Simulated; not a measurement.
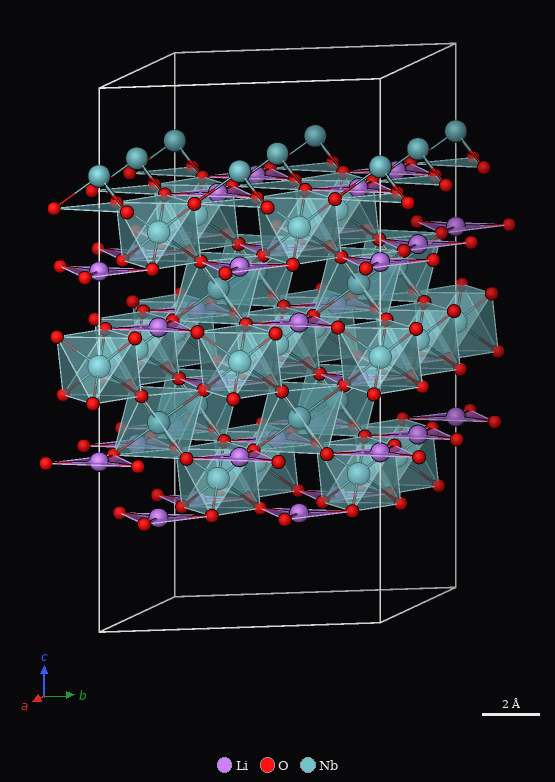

The structure as given in the input (polyhedral view of the 2 × 2 repeat of the cell, with the vacuum cut short, seen slightly off an axis; polyhedra are completed across the faces of the cell). An atom can appear more than once, as a periodic image.

# LiNbO₃: geometry relaxation (part 1 of 3)

- system: LiNbO₃ (slab, 30 atoms in the cell)
- method: DFT r2SCAN, scalar-relativistic, plane waves, PAW, no spin polarisation

The structure derives from an entry of the Crystallography Open Database. It belongs to a series of runs on one base structure; here: (0 0 1) slab, atoms relaxed.

### Input
```yaml
crystal:
  lattice:
    - [5.1847745251, 0.0, 0.0]
    - [-2.5923872625, 4.4901464516, 0.0]
    - [0.0, 0.0, 27.5477581851]
  atoms:
    - { symbol: Li, position: [0.6666666667, 0.3333333333, 0.272254459] }
    - { symbol: O, position: [0.6666666667, 0.711816878, 0.272254459] }
    - { symbol: O, position: [0.288183122, 0.9548497887, 0.272254459] }
    - { symbol: O, position: [0.0451502113, 0.3333333333, 0.272254459] }
    - { symbol: Nb, position: [0.3333333333, 0.6666666667, 0.3136627391] }
    - { symbol: Li, position: [0.0, 0.0, 0.3550710193] }
    - { symbol: O, position: [0.0, 0.6215164554, 0.3550710193] }
    - { symbol: O, position: [0.3784835446, 0.3784835446, 0.3550710193] }
    - { symbol: O, position: [0.6215164554, 0.0, 0.3550710193] }
    - { symbol: Nb, position: [0.6666666667, 0.3333333333, 0.3964792995] }
    - { symbol: Li, position: [0.3333333333, 0.6666666667, 0.4378875797] }
    - { symbol: O, position: [0.3333333333, 0.0451502113, 0.4378875797] }
    - { symbol: O, position: [0.9548497887, 0.288183122, 0.4378875797] }
    - { symbol: O, position: [0.711816878, 0.6666666667, 0.4378875797] }
    - { symbol: Nb, position: [0.0, 0.0, 0.4792958599] }
    - { symbol: Li, position: [0.6666666667, 0.3333333333, 0.5207041401] }
    - { symbol: O, position: [0.6666666667, 0.9548497887, 0.5207041401] }
    - { symbol: O, position: [0.0451502113, 0.711816878, 0.5207041401] }
    - { symbol: O, position: [0.288183122, 0.3333333333, 0.5207041401] }
    - { symbol: Nb, position: [0.3333333333, 0.6666666667, 0.5621124203] }
    - { symbol: Li, position: [0.0, 0.0, 0.6035207005] }
    - { symbol: O, position: [0.0, 0.3784835446, 0.6035207005] }
    - { symbol: O, position: [0.6215164554, 0.6215164554, 0.6035207005] }
    - { symbol: O, position: [0.3784835446, 0.0, 0.6035207005] }
    - { symbol: Nb, position: [0.6666666667, 0.3333333333, 0.6449289807] }
    - { symbol: Li, position: [0.3333333333, 0.6666666667, 0.6863372609] }
    - { symbol: O, position: [0.3333333333, 0.288183122, 0.6863372609] }
    - { symbol: O, position: [0.711816878, 0.0451502113, 0.6863372609] }
    - { symbol: O, position: [0.9548497887, 0.6666666667, 0.6863372609] }
    - { symbol: Nb, position: [0.0, 0.0, 0.727745541] }
basis:
  ecutwfc: 500
kpoints:
  mp_grid: { grid: [6, 6, 1] }
hamiltonian:
  xc: r2scan
scf:
  occupations: { method: gaussian, width: 0.05 }
output:
  forces: true
  eigenvalues: true
relax:
  adjacent_minimum: "off"
  f_tol: 0.02
  max_steps: 60
efield:
  axis: 3
  dipole_correction: true
  ramp_width: 0.04
```

Run on 4 threads of AMD EPYC (Zen 3), 32 GiB of memory available, shared host.

Launched with:
```bash
dft run input.yaml --threads 4 --pin off --max-ram 10240MiB --backend cpu --events-out ev --progress --plain --runs-dir out
```

### Log
```
Engine: dft, x86_64-unknown-linux-gnu
Pseudopotentials: kind: paw
Pseudopotential: Li, paw, valence charge 3, recommended cutoff 500 eV (meta_gga), Li.paw
Pseudopotential: O, paw, valence charge 6, recommended cutoff 500 eV (meta_gga), O.paw
Pseudopotential: Nb, paw, valence charge 13, recommended cutoff 500 eV (meta_gga), Nb.paw
Functional definition: r2SCAN
  parameter k0 = 0.174
  parameter k1 = 0.065
  parameter a1 = 4.9479
  exchange = r2scan_x(k0 = k0, k1 = k1, a1 = a1)
  correlation = r2scan_c
Crystal: 30 atoms, lattice volume = 641.323 Å³
Basis set: ecut = 500 eV, 16325 PW (Γ), exchange–correlation on 160×160×864 points (64 copies of the dense FFT grid, shifted against one another)
Bands: 132, of which v1, the nominal top of the filled ones, is band 102 counted from 1 (101 counted from 0)
Symmetry: 3 space group operations
Space group: P3 (ITA 143), of the structure as read, at distance tolerance 8.6e-5 Å
k-points: 8 of 36 (time reversal used)
Non-local potential: Li, projectors of the file, l = 0: 3, l = 1: 2, l = 2: 1
Non-local potential: O, projectors of the file, l = 0: 2, l = 1: 2, l = 2: 1
Non-local potential: Nb, projectors of the file, l = 0: 3, l = 1: 2, l = 2: 2, l = 3: 1
PAW form: soft (Blöchl's): semilocal exchange-correlation on the pseudo side does not see the compensation charge
PAW frozen core: O, regenerated for the run's functional (the file was generated under x = pbe(κ = 0.804, μ = 0.2195149727645171), c = pbe(β = 0.06672455060314922))
PAW frozen core: Nb, regenerated for the run's functional (the file was generated under x = pbe(κ = 0.804, μ = 0.2195149727645171), c = pbe(β = 0.06672455060314922))
PAW one-centre angular grid: Li, 302 points (default); XC on 327 of its mesh's 2665 points in the sphere
PAW one-centre angular grid: O, 302 points (default); XC on 160 Gauss nodes
PAW one-centre angular grid: Nb, 590 points (default); XC on 160 Gauss nodes
Initial density: superposition of atomic densities (neutral atoms: chi_scale 0, normalization atom), corrected by the library's trained network
Initial wavefunctions: pseudopotential atomic-orbital guess
Functional: x = r2scan, c = r2scan; τ floored in thin density (d = 2e-4 eV/Å³)
SCF iter   1: F=—  HF=-38868.855623 eV  |F-HF|=—  |Δ(HF+E_count)|=         —  Δρ=3.93e-2  dr2=1.22e2  dr2_τ=2.57e0  ethr=1.77e-3  p=0.517 e·Å  D=1.46e-1 V/Å  ΔV_dip=-4.02 eV  dr2_dipole=1.10e2  V_vac-E_F(+/−)=4.21/8.23 eV  ⟨swp⟩=7.1  Hψ=4285  notcnv=0  defer=111
efield: sawtooth ramp at fractional position 0.9800 (placed from the atoms, in the widest stretch of the axis that holds none; the zero of the levels goes with the place), width 0.0400; the density the first Hamiltonian is built on has a dipole p = 0.517 e·Å; the dipole correction subtracts the counter field D = 1.46e-1 V/Å, which shifts the + side's vacuum level by -4.02 eV against the − side's; the planar-averaged density in the ramp window peaks in size at 1.1e-5 e/Å³
preconditioner: auto → LDOS  [metal: Δε(μ)=0.052 eV  Ē_g=11.425 eV  σ=0.050 eV  W_gap=0.47  n_scr=108 (ndim 8)  ℏωp=17.6 eV  f_vac=0.457  D(μ)=4.92/eV (n_scr^D=10)  β→1.0]
SCF iter   2: F=—  HF=-38895.210378 eV  |F-HF|=—  |Δ(HF+E_count)|=    2.64e1  Δρ=1.74e-1  dr2=3.16e3  dr2_τ=2.72e1  ethr=1.77e-3  p=0.567 e·Å  D=1.60e-1 V/Å  ΔV_dip=-4.40 eV  dr2_dipole=2.36e3  V_vac-E_F(+/−)=5.14/9.55 eV  ⟨swp⟩=3.0  Hψ=2289  notcnv=0  defer=188  recentre
SCF iter   3: F=—  HF=-38868.120360 eV  |F-HF|=—  |Δ(HF+E_count)|=    2.71e1  Δρ=1.73e-2  dr2=1.96e1  dr2_τ=7.26e-2  ethr=1.77e-3  p=0.585 e·Å  D=1.65e-1 V/Å  ΔV_dip=-4.55 eV  dr2_dipole=1.49e1  V_vac-E_F(+/−)=3.77/8.31 eV  ⟨swp⟩=3.0  Hψ=2168  notcnv=0  defer=170
SCF iter   4: F=—  HF=-38868.192577 eV  |F-HF|=—  |Δ(HF+E_count)|=   7.22e-2  Δρ=3.04e-2  dr2=5.41e1  dr2_τ=4.79e-1  ethr=1.77e-3  p=0.580 e·Å  D=1.64e-1 V/Å  ΔV_dip=-4.51 eV  dr2_dipole=4.49e1  V_vac-E_F(+/−)=3.99/8.50 eV  ⟨swp⟩=2.1  Hψ=1269  notcnv=0  defer=170  recentre
SCF iter   5: F=—  HF=-38868.066131 eV  |F-HF|=—  |Δ(HF+E_count)|=   1.26e-1  Δρ=1.08e-2  dr2=7.04e0  dr2_τ=4.54e-2  ethr=1.77e-3  p=0.578 e·Å  D=1.63e-1 V/Å  ΔV_dip=-4.49 eV  dr2_dipole=4.99e0  V_vac-E_F(+/−)=3.89/8.38 eV  ⟨swp⟩=2.2  Hψ=966  notcnv=0  defer=170
SCF iter   6: F=—  HF=-38868.049431 eV  |F-HF|=—  |Δ(HF+E_count)|=   1.67e-2  Δρ=1.42e-2  dr2=1.67e1  dr2_τ=1.12e-1  ethr=1.77e-3  p=0.555 e·Å  D=1.57e-1 V/Å  ΔV_dip=-4.31 eV  dr2_dipole=1.40e1  V_vac-E_F(+/−)=4.10/8.41 eV  ⟨swp⟩=2.0  Hψ=1059  notcnv=0  defer=169  recentre
SCF iter   7: F=—  HF=-38868.017577 eV  |F-HF|=—  |Δ(HF+E_count)|=   3.19e-2  Δρ=8.85e-3  dr2=3.90e0  dr2_τ=3.83e-2  ethr=1.77e-3  p=0.563 e·Å  D=1.59e-1 V/Å  ΔV_dip=-4.38 eV  dr2_dipole=3.24e0  V_vac-E_F(+/−)=4.10/8.47 eV  ⟨swp⟩=1.1  Hψ=1092  notcnv=0  defer=169
SCF iter   8: F=—  HF=-38868.004573 eV  |F-HF|=—  |Δ(HF+E_count)|=   1.30e-2  Δρ=4.70e-3  dr2=1.04e0  dr2_τ=2.03e-3  ethr=1.77e-3  p=0.559 e·Å  D=1.58e-1 V/Å  ΔV_dip=-4.34 eV  dr2_dipole=8.42e-1  V_vac-E_F(+/−)=4.14/8.48 eV  ⟨swp⟩=1.0  Hψ=885  notcnv=0  defer=169
SCF iter   9: F=—  HF=-38867.998909 eV  |F-HF|=—  |Δ(HF+E_count)|=   5.66e-3  Δρ=1.25e-3  dr2=9.51e-2  dr2_τ=2.14e-3  ethr=5.11e-4  p=0.555 e·Å  D=1.57e-1 V/Å  ΔV_dip=-4.31 eV  dr2_dipole=8.45e-2  V_vac-E_F(+/−)=4.17/8.49 eV  ⟨swp⟩=1.9  Hψ=953  notcnv=0  defer=171
SCF iter  10: F=—  HF=-38867.994727 eV  |F-HF|=—  |Δ(HF+E_count)|=   4.18e-3  Δρ=5.86e-4  dr2=3.07e-3  dr2_τ=1.31e-4  ethr=4.66e-5  p=0.557 e·Å  D=1.57e-1 V/Å  ΔV_dip=-4.33 eV  dr2_dipole=4.20e-4  V_vac-E_F(+/−)=4.16/8.49 eV  ⟨swp⟩=2.0  Hψ=1343  notcnv=0  defer=172
SCF iter  11: F=—  HF=-38867.995276 eV  |F-HF|=—  |Δ(HF+E_count)|=   5.49e-4  Δρ=4.91e-4  dr2=3.42e-3  dr2_τ=4.99e-5  ethr=1.50e-6  p=0.557 e·Å  D=1.57e-1 V/Å  ΔV_dip=-4.33 eV  dr2_dipole=1.17e-3  V_vac-E_F(+/−)=4.15/8.48 eV  ⟨swp⟩=2.0  Hψ=1134  notcnv=0  defer=172
SCF iter  12: F=—  HF=-38867.995243 eV  |F-HF|=—  |Δ(HF+E_count)|=   3.27e-5  Δρ=1.65e-4  dr2=4.56e-4  dr2_τ=4.47e-6  ethr=1.50e-6  p=0.558 e·Å  D=1.58e-1 V/Å  ΔV_dip=-4.34 eV  dr2_dipole=6.45e-5  V_vac-E_F(+/−)=4.14/8.48 eV  ⟨swp⟩=1.9  Hψ=897  notcnv=0  defer=172
SCF iter  13: F=—  HF=-38867.995258 eV  |F-HF|=—  |Δ(HF+E_count)|=   1.49e-5  Δρ=1.05e-4  dr2=3.54e-4  dr2_τ=5.25e-6  ethr=2.24e-7  p=0.559 e·Å  D=1.58e-1 V/Å  ΔV_dip=-4.34 eV  dr2_dipole=2.11e-4  V_vac-E_F(+/−)=4.13/8.48 eV  ⟨swp⟩=2.0  Hψ=1466  notcnv=0  defer=172
SCF iter  14: F=—  HF=-38867.995262 eV  |F-HF|=—  |Δ(HF+E_count)|=   4.18e-6  Δρ=1.13e-4  dr2=3.72e-4  dr2_τ=7.45e-6  ethr=1.74e-7  p=0.559 e·Å  D=1.58e-1 V/Å  ΔV_dip=-4.35 eV  dr2_dipole=2.29e-4  V_vac-E_F(+/−)=4.13/8.48 eV  ⟨swp⟩=1.0  Hψ=884  notcnv=0  defer=172
SCF iter  15: F=—  HF=-38867.995259 eV  |F-HF|=—  |Δ(HF+E_count)|=   3.38e-6  Δρ=7.04e-5  dr2=1.44e-4  dr2_τ=7.39e-7  ethr=1.74e-7  p=0.559 e·Å  D=1.58e-1 V/Å  ΔV_dip=-4.35 eV  dr2_dipole=8.48e-5  V_vac-E_F(+/−)=4.13/8.48 eV  ⟨swp⟩=1.0  Hψ=884  notcnv=0  defer=172
SCF iter  16: F=—  HF=-38867.995258 eV  |F-HF|=—  |Δ(HF+E_count)|=   1.02e-6  Δρ=2.22e-5  dr2=3.40e-5  dr2_τ=5.46e-7  ethr=7.06e-8  p=0.560 e·Å  D=1.58e-1 V/Å  ΔV_dip=-4.35 eV  dr2_dipole=1.94e-5  V_vac-E_F(+/−)=4.13/8.48 eV  ⟨swp⟩=1.8  Hψ=898  notcnv=0  defer=172
SCF iter  17: F=—  HF=-38867.995258 eV  |F-HF|=—  |Δ(HF+E_count)|=   5.86e-8  Δρ=2.53e-5  dr2=6.01e-5  dr2_τ=2.40e-7  ethr=1.66e-8  p=0.560 e·Å  D=1.58e-1 V/Å  ΔV_dip=-4.35 eV  dr2_dipole=4.33e-5  V_vac-E_F(+/−)=4.13/8.48 eV  ⟨swp⟩=1.2  Hψ=918  notcnv=0  defer=172
SCF iter  18: F=—  HF=-38867.995258 eV  |F-HF|=—  |Δ(HF+E_count)|=   1.19e-7  Δρ=1.49e-5  dr2=1.91e-5  dr2_τ=7.79e-8  ethr=1.66e-8  p=0.560 e·Å  D=1.58e-1 V/Å  ΔV_dip=-4.35 eV  dr2_dipole=1.36e-5  V_vac-E_F(+/−)=4.13/8.48 eV  ⟨swp⟩=1.0  Hψ=884  notcnv=0  defer=172
SCF iter  19: F=-38867.995257 eV  HF=-38867.995258 eV  |F-HF|=3.93e-7  |Δ(HF+E_count)|=   3.96e-8  Δρ=4.92e-6  dr2=3.44e-7  dr2_τ=1.40e-8  ethr=4.90e-9  p=0.560 e·Å  D=1.58e-1 V/Å  ΔV_dip=-4.35 eV  dr2_dipole=1.52e-7  V_vac-E_F(+/−)=4.13/8.48 eV  ⟨swp⟩=20.4  Hψ=4887  notcnv=0
SCF 1 converged in 19 iterations: F = -38867.995257 eV  dr2 = 3.44e-7
  greatest PAW one-centre occupation: 1.001 electrons in one spin orbital (limit 2), on the Nb atom at site 14 (counted from 0), in its partial waves of l = 0
relax step   1: F+E_penalty+E_count = -38867.99525732 eV  Δ(F+E_penalty+E_count) = +0.000e0 eV  max|allowed force component| = 5.888e0 eV/Å  Δτ_max = 0.0000 Å  (19 SCF iters, dr2 threshold 1.00e-5 eV, accepted)
Initial density: handed on by an earlier stage of this run
Initial wavefunctions: those handed on with the density
SCF iter   1: F=—  HF=-38870.056133 eV  |F-HF|=—  |Δ(HF+E_count)|=         —  Δρ=2.67e-2  dr2=4.54e1  dr2_τ=5.18e0  ethr=3.10e-3  p=0.560 e·Å  D=1.58e-1 V/Å  ΔV_dip=-4.35 eV  dr2_dipole=3.66e1  V_vac-E_F(+/−)=4.18/8.53 eV  ⟨swp⟩=3.8  Hψ=2664  notcnv=0  defer=99
efield: sawtooth ramp at fractional position 0.9800 (handed on by an earlier solve), width 0.0400; the density the first Hamiltonian is built on has a dipole p = 0.560 e·Å; the dipole correction subtracts the counter field D = 1.58e-1 V/Å, which shifts the + side's vacuum level by -4.35 eV against the − side's; the planar-averaged density in the ramp window peaks in size at 4.1e-6 e/Å³
preconditioner: auto → LDOS  [metal: Δε(μ)=0.047 eV  Ē_g=11.232 eV  σ=0.050 eV  W_gap=0.49  n_scr=108 (ndim 8)  ℏωp=17.6 eV  f_vac=0.466  D(μ)=16.25/eV (n_scr^D=108)  β→1.0]
SCF iter   2: F=—  HF=-38873.854299 eV  |F-HF|=—  |Δ(HF+E_count)|=    3.80e0  Δρ=6.81e-2  dr2=4.10e2  dr2_τ=4.43e0  ethr=3.10e-3  p=0.523 e·Å  D=1.48e-1 V/Å  ΔV_dip=-4.07 eV  dr2_dipole=2.80e2  V_vac-E_F(+/−)=4.87/8.94 eV  ⟨swp⟩=3.0  Hψ=2032  notcnv=0  defer=189  recentre
SCF iter   3: F=—  HF=-38870.429800 eV  |F-HF|=—  |Δ(HF+E_count)|=    3.42e0  Δρ=1.00e-2  dr2=1.53e0  dr2_τ=1.00e-1  ethr=3.10e-3  p=0.567 e·Å  D=1.60e-1 V/Å  ΔV_dip=-4.41 eV  dr2_dipole=2.91e-2  V_vac-E_F(+/−)=4.08/8.49 eV  ⟨swp⟩=3.0  Hψ=2002  notcnv=0  defer=140
SCF iter   4: F=—  HF=-38870.416617 eV  |F-HF|=—  |Δ(HF+E_count)|=   1.32e-2  Δρ=8.65e-3  dr2=1.14e0  dr2_τ=3.16e-2  ethr=7.50e-4  p=0.545 e·Å  D=1.54e-1 V/Å  ΔV_dip=-4.23 eV  dr2_dipole=7.85e-2  V_vac-E_F(+/−)=4.20/8.43 eV  ⟨swp⟩=2.0  Hψ=1296  notcnv=0  defer=179
SCF iter   5: F=—  HF=-38870.317965 eV  |F-HF|=—  |Δ(HF+E_count)|=   9.87e-2  Δρ=4.89e-3  dr2=1.95e-1  dr2_τ=1.14e-2  ethr=5.59e-4  p=0.551 e·Å  D=1.56e-1 V/Å  ΔV_dip=-4.29 eV  dr2_dipole=1.59e-2  V_vac-E_F(+/−)=4.11/8.39 eV  ⟨swp⟩=3.0  Hψ=1408  notcnv=0  defer=179
SCF iter   6: F=—  HF=-38870.313246 eV  |F-HF|=—  |Δ(HF+E_count)|=   4.72e-3  Δρ=3.05e-3  dr2=1.68e-1  dr2_τ=4.11e-3  ethr=9.57e-5  p=0.549 e·Å  D=1.55e-1 V/Å  ΔV_dip=-4.27 eV  dr2_dipole=5.32e-2  V_vac-E_F(+/−)=4.09/8.36 eV  ⟨swp⟩=2.6  Hψ=1976  notcnv=0  defer=169
SCF iter   7: F=—  HF=-38870.308000 eV  |F-HF|=—  |Δ(HF+E_count)|=   5.25e-3  Δρ=1.58e-3  dr2=2.26e-1  dr2_τ=2.64e-3  ethr=8.21e-5  p=0.537 e·Å  D=1.51e-1 V/Å  ΔV_dip=-4.17 eV  dr2_dipole=1.27e-1  V_vac-E_F(+/−)=4.16/8.34 eV  ⟨swp⟩=2.4  Hψ=1293  notcnv=0  defer=169
SCF iter   8: F=—  HF=-38870.305112 eV  |F-HF|=—  |Δ(HF+E_count)|=   2.89e-3  Δρ=1.01e-3  dr2=3.22e-2  dr2_τ=3.86e-4  ethr=8.21e-5  p=0.536 e·Å  D=1.51e-1 V/Å  ΔV_dip=-4.16 eV  dr2_dipole=1.73e-2  V_vac-E_F(+/−)=4.16/8.32 eV  ⟨swp⟩=1.6  Hψ=903  notcnv=0  defer=169
SCF iter   9: F=—  HF=-38870.305612 eV  |F-HF|=—  |Δ(HF+E_count)|=   5.00e-4  Δρ=1.32e-3  dr2=3.05e-2  dr2_τ=6.01e-4  ethr=1.58e-5  p=0.527 e·Å  D=1.49e-1 V/Å  ΔV_dip=-4.09 eV  dr2_dipole=2.02e-2  V_vac-E_F(+/−)=4.21/8.30 eV  ⟨swp⟩=1.1  Hψ=1057  notcnv=0  defer=169
SCF iter  10: F=—  HF=-38870.306228 eV  |F-HF|=—  |Δ(HF+E_count)|=   6.16e-4  Δρ=1.58e-3  dr2=8.97e-2  dr2_τ=6.34e-4  ethr=1.50e-5  p=0.522 e·Å  D=1.47e-1 V/Å  ΔV_dip=-4.06 eV  dr2_dipole=7.75e-2  V_vac-E_F(+/−)=4.24/8.29 eV  ⟨swp⟩=1.2  Hψ=1183  notcnv=0  defer=166  recentre
SCF iter  11: F=—  HF=-38870.305601 eV  |F-HF|=—  |Δ(HF+E_count)|=   6.27e-4  Δρ=1.03e-3  dr2=2.03e-2  dr2_τ=2.94e-4  ethr=1.50e-5  p=0.528 e·Å  D=1.49e-1 V/Å  ΔV_dip=-4.10 eV  dr2_dipole=4.22e-3  V_vac-E_F(+/−)=4.21/8.31 eV  ⟨swp⟩=2.0  Hψ=992  notcnv=0  defer=166
SCF iter  12: F=—  HF=-38870.304794 eV  |F-HF|=—  |Δ(HF+E_count)|=   8.07e-4  Δρ=7.97e-4  dr2=1.70e-2  dr2_τ=2.15e-4  ethr=9.93e-6  p=0.524 e·Å  D=1.48e-1 V/Å  ΔV_dip=-4.08 eV  dr2_dipole=1.33e-2  V_vac-E_F(+/−)=4.21/8.29 eV  ⟨swp⟩=2.0  Hψ=1219  notcnv=0  defer=166
SCF iter  13: F=—  HF=-38870.304576 eV  |F-HF|=—  |Δ(HF+E_count)|=   2.18e-4  Δρ=4.35e-4  dr2=4.93e-3  dr2_τ=7.46e-5  ethr=8.33e-6  p=0.524 e·Å  D=1.48e-1 V/Å  ΔV_dip=-4.07 eV  dr2_dipole=4.30e-3  V_vac-E_F(+/−)=4.21/8.28 eV  ⟨swp⟩=1.6  Hψ=965  notcnv=0  defer=166
SCF iter  14: F=—  HF=-38870.304689 eV  |F-HF|=—  |Δ(HF+E_count)|=   1.13e-4  Δρ=1.83e-4  dr2=4.26e-4  dr2_τ=2.48e-5  ethr=2.42e-6  p=0.526 e·Å  D=1.48e-1 V/Å  ΔV_dip=-4.09 eV  dr2_dipole=1.55e-4  V_vac-E_F(+/−)=4.19/8.28 eV  ⟨swp⟩=2.0  Hψ=1180  notcnv=0  defer=166
SCF iter  15: F=—  HF=-38870.304766 eV  |F-HF|=—  |Δ(HF+E_count)|=   7.70e-5  Δρ=1.10e-4  dr2=1.14e-4  dr2_τ=1.02e-5  ethr=2.09e-7  p=0.526 e·Å  D=1.48e-1 V/Å  ΔV_dip=-4.09 eV  dr2_dipole=1.35e-5  V_vac-E_F(+/−)=4.19/8.28 eV  ⟨swp⟩=2.1  Hψ=1361  notcnv=0  defer=166
SCF iter  16: F=-38870.304736 eV  HF=-38870.304785 eV  |F-HF|=4.95e-5  |Δ(HF+E_count)|=   1.89e-5  Δρ=6.59e-5  dr2=6.23e-5  dr2_τ=2.63e-6  ethr=4.90e-8  p=0.527 e·Å  D=1.49e-1 V/Å  ΔV_dip=-4.09 eV  dr2_dipole=2.32e-5  V_vac-E_F(+/−)=4.19/8.28 eV  ⟨swp⟩=16.5  Hψ=5882  notcnv=0
SCF 2 converged in 16 iterations: F = -38870.304736 eV  dr2 = 6.23e-5
[... from here on the iterations of each SCF are left out, up to the last one ...]
relax step   2: F+E_penalty+E_count = -38870.30473556 eV  Δ(F+E_penalty+E_count) = -2.309e0 eV  max|allowed force component| = 3.475e0 eV/Å  Δτ_max = 0.1924 Å  (16 SCF iters, dr2 threshold 1.00e-4 eV, accepted)
[... from here on the SCF iterations and repeated set-up lines of each step are left out, up to the last step ...]
SCF 3 converged in 20 iterations: F = -38873.459011 eV  dr2 = 4.21e-5
relax step   3: F+E_penalty+E_count = -38873.45901148 eV  Δ(F+E_penalty+E_count) = -3.154e0 eV  max|allowed force component| = 2.241e0 eV/Å  Δτ_max = 0.1966 Å  (20 SCF iters, dr2 threshold 1.00e-4 eV, accepted)
SCF 4 converged in 24 iterations: F = -38874.950020 eV  dr2 = 1.23e-5
relax step   4: F+E_penalty+E_count = -38874.95002009 eV  Δ(F+E_penalty+E_count) = -1.491e0 eV  max|allowed force component| = 1.619e0 eV/Å  Δτ_max = 0.1950 Å  (24 SCF iters, dr2 threshold 1.00e-4 eV, accepted)
SCF 5 converged in 11 iterations: F = -38875.965232 eV  dr2 = 6.09e-5
```

The r2SCAN relaxation behind this (30 atoms in its input) took 21 min of wall time on 4 threads of AMD EPYC 7R43 (Zen 3). The machine was shared with other jobs. The program was a development build.
